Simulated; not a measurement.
# Effective band structure of ZnCu₂SnSe₄

ZnCu₂SnSe₄ (space group I4̄, No. 82), a = 5.771 Å and c = 11.480 Å. The primitive cell is four times as large as that of a simpler lattice with two atoms a cell, if the elements that take turns on its sites are counted as one. The map shows how much of each wave vector k of the small cell the states hold. For this picture levels are drawn 120 meV wide (full width at half height); dark means much weight. Computed with PBE (a plane-wave cutoff of 420 eV and 8 × 8 × 8 k-points). Zero is the Fermi level. Labels are those of the small cell's zone, taken as ideal.

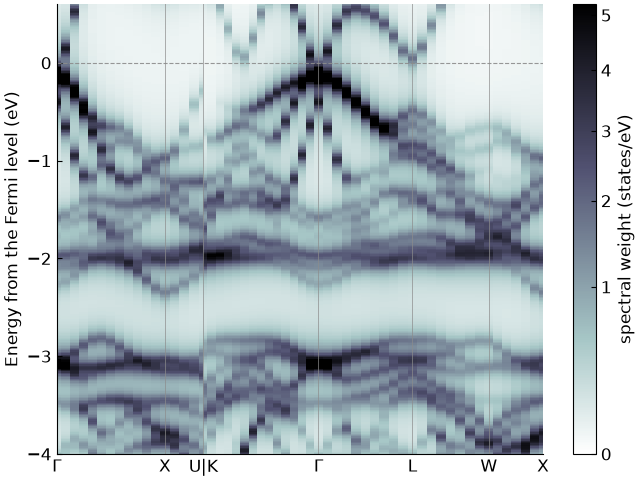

Levels that hold at least 0.8 of a state, those at one energy counted together, carry 3 % of the filled weight down to −4.0 eV, fragments under one half 76 %. Levels that share a state thus hold most of the filled weight in this range. Deeper bands aren't counted, and may be mixed less or more.

Counted by oxidation states this would be a semiconductor: PBE makes gaps too small and may have closed this one, or nearly so. The run has no spin–orbit coupling, which matters for Se and Sn.

Run time: 1.9 min on 4 threads of Intel Xeon Platinum 8488C (Sapphire Rapids), shared host (SCF, states at listed k-points, bands and DOS, PBE, ZnCu2SnSe4, 8 atoms, k-mesh 8×8×8, cutoff 420 eV, dense mesh 12×12×12).
